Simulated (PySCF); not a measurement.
Run report: KNa, single-point calculation

KNa (Sodium Potassium), computed with PBE/def2-TZVPPD, RKS (PySCF 2.14.0).

The geometry comes from this level: GFN2-xTB.

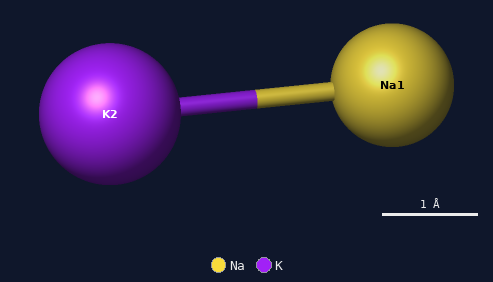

*The structure as given in the input (ball-and-stick view, seen at a tilt; atoms are numbered from 1 in the order of the input). Sticks mark near contacts.*

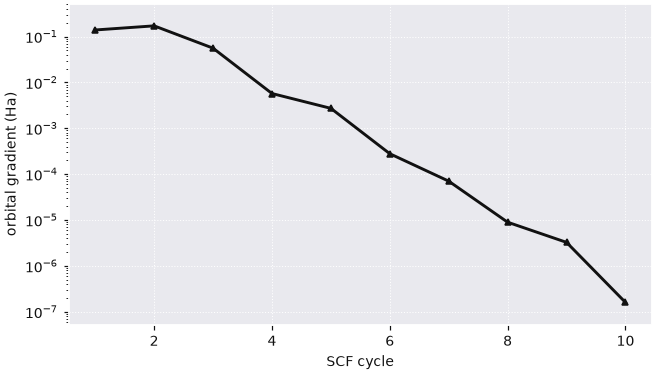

*Convergence of the self-consistent field: orbital gradient against the SCF cycle.*

The residual falls almost steadily, with no more than small rises.

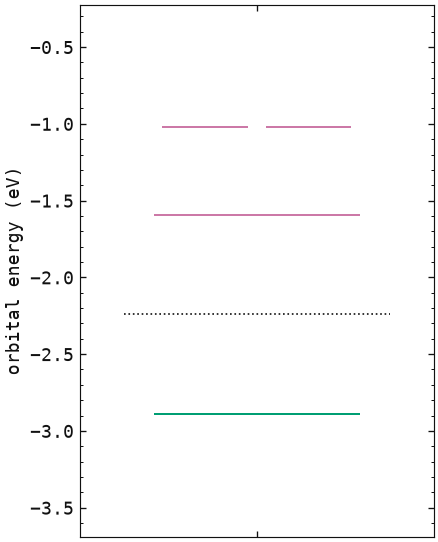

*Orbital energies near the frontier; the dotted line parts filled from empty levels, and levels within 0.02 eV of each other stand side by side.*

Highest filled −2.89 eV, lowest empty −1.59 eV, 1.30 eV apart.

The input that produced these results follows, with the program's output.

The input (input.py)
```python
from pyscf import gto, dft

molecule = gto.M(
    atom='Na 0.000000 0.000000 0.000000; K 0.000000 0.000000 3.047590',
    verbose=4,
    basis='def2-tzvppd',
    max_memory=1860,
)

mf = dft.RKS(molecule)
mf.xc = 'pbe'
mf.conv_tol = 1e-10
mf.grids.level = 5
mf.kernel()
if not mf.converged:
    mf = mf.newton().run(mf.mo_coeff, mf.mo_occ)

energy = mf.e_tot
print(f'total energy: {energy:.8f} hartree')
```

Run as:
```bash
OMP_NUM_THREADS=1 python input.py
```

The program's output
```
PySCF version 2.14.0

[INPUT] num. atoms = 2
[INPUT] num. electrons = 30
[INPUT] charge = 0
[INPUT] spin (= nelec alpha-beta = 2S) = 0
[INPUT] symmetry False subgroup None
[INPUT] Mole.unit = angstrom
[INPUT] Symbol           X                Y                Z      unit          X                Y                Z       unit  Magmom
[INPUT]  1 Na     0.000000000000   0.000000000000   0.000000000000 AA    0.000000000000   0.000000000000   0.000000000000 Bohr   0.0
[INPUT]  2 K      0.000000000000   0.000000000000   3.047590000000 AA    0.000000000000   0.000000000000   5.759110439963 Bohr   0.0

nuclear repulsion = 36.2903268098005
number of shells = 27
number of NR pGTOs = 124
number of NR cGTOs = 71
basis = def2-tzvppd
ecp = {}

******** <class 'pyscf.dft.rks.RKS'> ********
method = RKS
initial guess = minao
damping factor = 0
level_shift factor = 0
DIIS = <class 'pyscf.scf.diis.CDIIS'>
diis_start_cycle = 1
diis_space = 8
diis_damp = 0
SCF conv_tol = 1e-10
SCF conv_tol_grad = None
SCF max_cycles = 50
direct_scf = True
direct_scf_tol = 1e-13
XC library pyscf.dft.libxc version 7.0.0
    S. Lehtola, C. Steigemann, M. J.T. Oliveira, and M. A.L. Marques.,  SoftwareX 7, 1–5 (2018)
XC functionals = pbe
    J. P. Perdew, K. Burke, and M. Ernzerhof.,  Phys. Rev. Lett. 77, 3865 (1996)
    J. P. Perdew, K. Burke, and M. Ernzerhof.,  Phys. Rev. Lett. 78, 1396 (1997)
    J. P. Perdew, K. Burke, and M. Ernzerhof.,  Phys. Rev. Lett. 77, 3865 (1996)
    J. P. Perdew, K. Burke, and M. Ernzerhof.,  Phys. Rev. Lett. 78, 1396 (1997)
radial grids:
    Treutler-Ahlrichs [JCP 102, 346 (1995); DOI:10.1063/1.469408] (M4) radial grids

becke partition: Becke, JCP 88, 2547 (1988); DOI:10.1063/1.454033
pruning grids: <function nwchem_prune>
grids dens level: 5
symmetrized grids: False
atomic radii adjust function: <function treutler_atomic_radii_adjust>
small_rho_cutoff = 0
Set gradient conv threshold to 1e-05
Initial guess from minao.
tot grids = 83752
init E= -761.861968377878
  HOMO = -0.128979231491948  LUMO = -0.0705256938684302  gap/eV = 1.59060
cycle= 1 E= -761.865452633048  delta_E= -0.00348  |g|= 0.139  |ddm|= 1.18
  HOMO = -0.0943093419988825  LUMO = -0.0541812890813187  gap/eV = 1.09194
cycle= 2 E= -761.853540281867  delta_E= 0.0119  |g|= 0.171  |ddm|=  1.1
  HOMO = -0.108023605740937  LUMO = -0.0570785962930112  gap/eV = 1.38628
cycle= 3 E= -761.86965001173  delta_E= -0.0161  |g|= 0.0558  |ddm|= 0.942
  HOMO = -0.105671557641863  LUMO = -0.057771491334683  gap/eV = 1.30343
cycle= 4 E= -761.872052195004  delta_E= -0.0024  |g|= 0.00573  |ddm|= 0.334
  HOMO = -0.106152889345856  LUMO = -0.0582956127305367  gap/eV = 1.30226
cycle= 5 E= -761.872064386307  delta_E= -1.22e-05  |g|= 0.00272  |ddm|= 0.0487
  HOMO = -0.10622846033043  LUMO = -0.0585108540312955  gap/eV = 1.29846
cycle= 6 E= -761.872073068397  delta_E= -8.68e-06  |g|= 0.000279  |ddm|= 0.02
  HOMO = -0.106236944127047  LUMO = -0.0585231167816378  gap/eV = 1.29836
cycle= 7 E= -761.872073120881  delta_E= -5.25e-08  |g|= 7.04e-05  |ddm|= 0.00154
  HOMO = -0.106246034798049  LUMO = -0.0585299855770272  gap/eV = 1.29842
cycle= 8 E= -761.872073122498  delta_E= -1.62e-09  |g|= 8.97e-06  |ddm|= 0.000217
  HOMO = -0.106247822353072  LUMO = -0.0585313036349246  gap/eV = 1.29843
cycle= 9 E= -761.872073122623  delta_E= -1.25e-10  |g|= 3.26e-06  |ddm|= 0.000121
  HOMO = -0.106247544977837  LUMO = -0.058531338312906  gap/eV = 1.29842
cycle= 10 E= -761.872073122639  delta_E= -1.65e-11  |g|= 1.6e-07  |ddm|= 2.8e-05
  HOMO = -0.106247598281009  LUMO = -0.0585313656623621  gap/eV = 1.29842
Extra cycle  E= -761.872073122642  delta_E= -2.96e-12  |g|= 1.99e-07  |ddm|= 2.83e-06
converged SCF energy = -761.872073122642
total energy: -761.87207312 hartree
```

Summary

| quantity | value |
| --- | --- |
| outcome | converged |
| total energy | −761.872073 hartree |
| basis functions | 71 |
| HOMO | −2.89 eV |
| LUMO | −1.59 eV |
| dipole moment | 2.44 D |
| hardware | 1 thread of Arm Neoverse V1, 24 GiB of memory available, shared host |
| wall time | 4.5 s |
| peak memory | 0.33 GiB |
